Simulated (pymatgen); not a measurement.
# VS₂ seen with X-rays and with neutrons

VS₂ (space group Fd3̄m, No. 227); a = 9.377 Å (computed by DFT). Both patterns were computed from this one structure by kinematic theory, for Cu Kα radiation (1.5418 Å) and neutrons of 1.622 Å (nuclear scattering alone). The axis d doesn’t depend on the wavelength, so lines of the same planes stand at the same place.

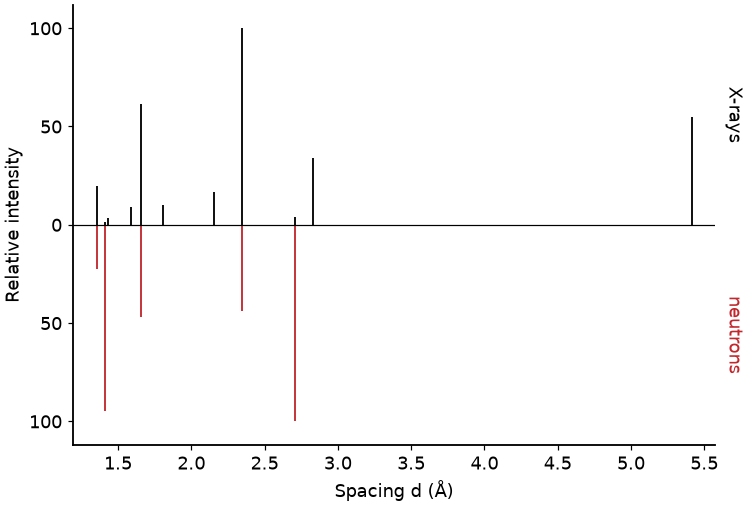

In the range that both cover, (400) (d = 2.344 Å) is the strongest line with X-rays and (222) (d = 2.707 Å) with neutrons. (222) goes from 4 % with X-rays to 100 % with neutrons. (400) goes from 100 % with X-rays to 44 % with neutrons. X-rays scatter from electrons, so V with 23 of them outweighs S with 16, and the atoms' scattering falls off towards small d. Neutrons scatter from nuclei, without such a fall-off, and with scattering lengths that have nothing to do with the number of electrons: −0.4 fm for V and 2.8 fm for S. The negative sign of V means a phase opposite to that of the other nuclei. Both patterns are scaled to their strongest line in the range shown; lines under about 1 % are missing. Whether VS₂ takes this structure at room conditions isn't tested here.

Run times and hardware (pymatgen, VS2), all on 1 thread of Arm Neoverse V1, shared host:

| run | wall time |
| --- | --- |
| X-ray powder pattern | 1.5 s |
| neutron powder pattern | 1.9 s |
